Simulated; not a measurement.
**Single-point calculation, with input and output: C2H10AlAs**

C2H10AlAs, computed with RKS PBE0-D4/def2-TZVPP.

The geometry is the product side of a reaction. The reaction was set up to form Al1–As7 and C2–H6 and to break Al1–C2 and H6–As7 (atoms counted from 1 in the order of the input); sticks are drawn by distance alone. The geometry comes from this level: PBE0-D4/def2-TZVP.

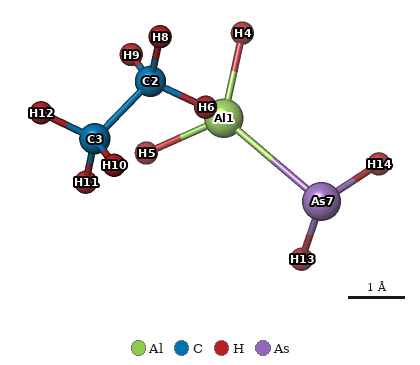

*The structure as given in the input (ball-and-stick view, seen at a tilt; atoms are numbered from 1 in the order of the input). Sticks mark near contacts.*

Bond lengths as drawn: Al–As 2.44 Å, Al–H 1.59 Å, As–H 1.52 Å, C–C 1.52 Å and C–H 1.09 to 1.10 Å.

## Input file
```yaml
crystal:
  periodic: [false, false, false]
  atoms:
    - {symbol: Al, position_ang: [-1.135711, 1.023278, -0.660139]}
    - {symbol: C, position_ang: [1.107100, 0.177698, 0.830503]}
    - {symbol: C, position_ang: [0.929495, -1.127977, 1.580394]}
    - {symbol: H, position_ang: [-0.609119, 2.520130, -0.643970]}
    - {symbol: H, position_ang: [-1.998247, 0.445443, 0.541100]}
    - {symbol: H, position_ang: [0.891771, 0.038070, -0.242774]}
    - {symbol: As, position_ang: [-0.887848, -0.320098, -2.687170]}
    - {symbol: H, position_ang: [2.134141, 0.547983, 0.860006]}
    - {symbol: H, position_ang: [0.481168, 0.971475, 1.252555]}
    - {symbol: H, position_ang: [1.554994, -1.915543, 1.156046]}
    - {symbol: H, position_ang: [-0.107958, -1.466365, 1.543439]}
    - {symbol: H, position_ang: [1.203295, -1.012966, 2.630986]}
    - {symbol: H, position_ang: [-2.341766, -0.763087, -2.601456]}
    - {symbol: H, position_ang: [-1.221413, 0.881958, -3.559520]}
basis:
  gaussian: {orbitals: def2-TZVPP}
hamiltonian: {xc: pbe0, dispersion: d4}
output: {orbitals: {seedname: orbitals}}
```

Hardware: 8 threads of Arm Neoverse V1, 23 GiB of memory available, shared host.

Command:
```bash
dft run in.yaml --threads 8 --pin off --events-out ev --progress --plain --max-ram 19148MiB
```

## Output
```
Functional definition: PBE0
  name "PBE0"
  cite "Adamo & Barone, J. Chem. Phys. 110, 6158 (1999) doi:10.1063/1.478522"
  cite "Perdew, Burke & Ernzerhof, Phys. Rev. Lett. 77, 3865 (1996) doi:10.1103/PhysRevLett.77.3865"
  parent pbe
  parameter a = 0.25
  parameter kappa = 0.804
  parameter beta = 0.06672455060314922
  exchange = (1 - a)*pbe_x(kappa = kappa, mu = beta*pi^2/3) + a*exact_x
  correlation = pbe_c(beta = beta)
1673 factors; their error is unknown
mean field evaluation 1: about -69656.1580 eV, gradient 5.4e1 eV
mean field evaluation 2: about -69653.8434 eV, gradient 5.9e1 eV
mean field evaluation 4: about -69662.7973 eV, gradient 1.0e0 eV
mean field evaluation 8: about -69663.0369 eV, gradient 2.3e-1 eV
mean field -69663.03691627 eV, -2560.0693873707 hartree, gradient 4.5e-5 eV, S^2 0.000000; 0 other end points of the search recorded, 0 dependent functions left out
reference -69663.03695650 eV, -2560.0693888490 hartree; 34, 34 occupied and 258, 258 virtual orbitals, 1673 factors
Total energy: -69663.26378000 eV, -2560.0777244589 hartree
```

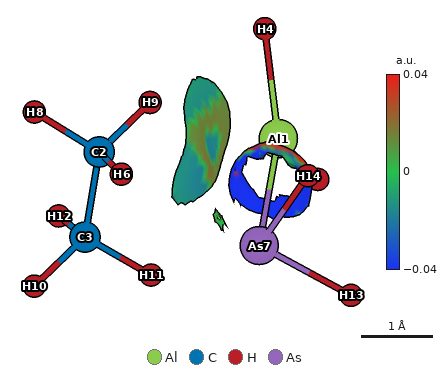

*Non-covalent interaction (NCI) plot: the surface where the reduced density gradient is 0.4, for densities under 0.05 a.u., coloured by sign(λ₂)ρ; seen at an oblique angle.*

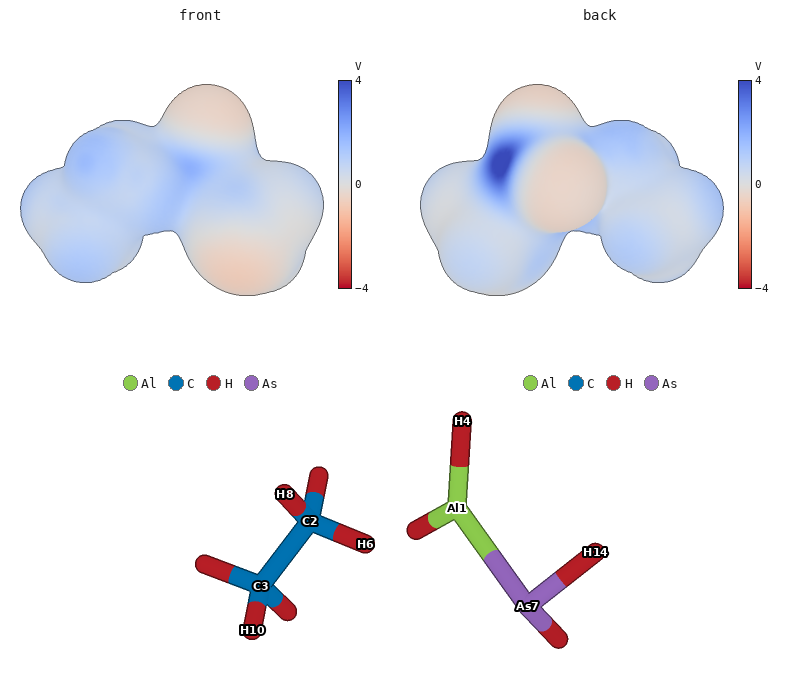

*The electrostatic potential painted on the density surface at 0.004 e/bohr³, seen face on and from behind; red is negative and blue positive. The bare structure is drawn below in the same view.*

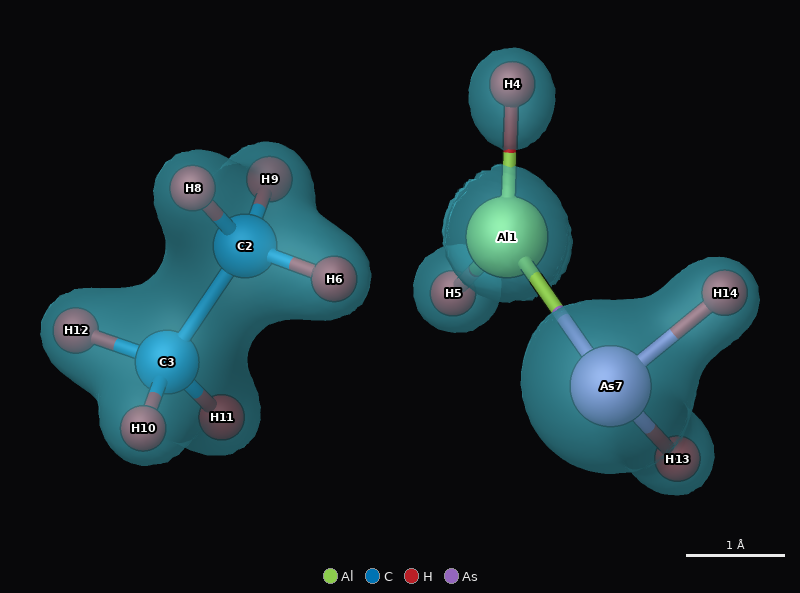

*Isosurface of the total electron density at 0.6 e/Å³ (cyan), seen face on.*

At this value the surface falls into five separate pieces. It is pinched off along the C···Al (2.82 Å) and Al–As (2.44 Å) contacts. On the grid the lowest density along these lines, outside the cores, is 0.1 e/Å³ (C···Al, 2.82 Å), 1.7 e/Å³ (C–C, 1.52 Å), 0.41 e/Å³ (Al–As, 2.44 Å) and 1.9 e/Å³ (C–H, 1.09 Å).

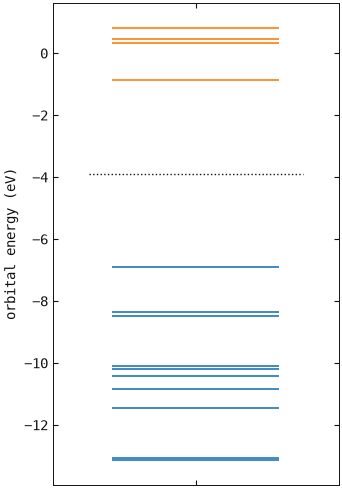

*Orbital energies near the frontier; the dotted line parts filled from empty levels, and levels within 0.02 eV of each other stand side by side.*

Highest filled −6.90 eV, lowest empty −0.87 eV, 6.03 eV apart.

## Summary

```tsv
quantity	value
outcome	converged
total energy	−69663.2638 eV
mean-field energy	−69663.0370 eV
dispersion energy	−0.2268 eV
SCF solution under orbital rotations	stable
HOMO	−6.90 eV
LUMO	−0.87 eV
wall time	2.4 s (CPU time 17 s)
peak memory	0.91 GiB
```
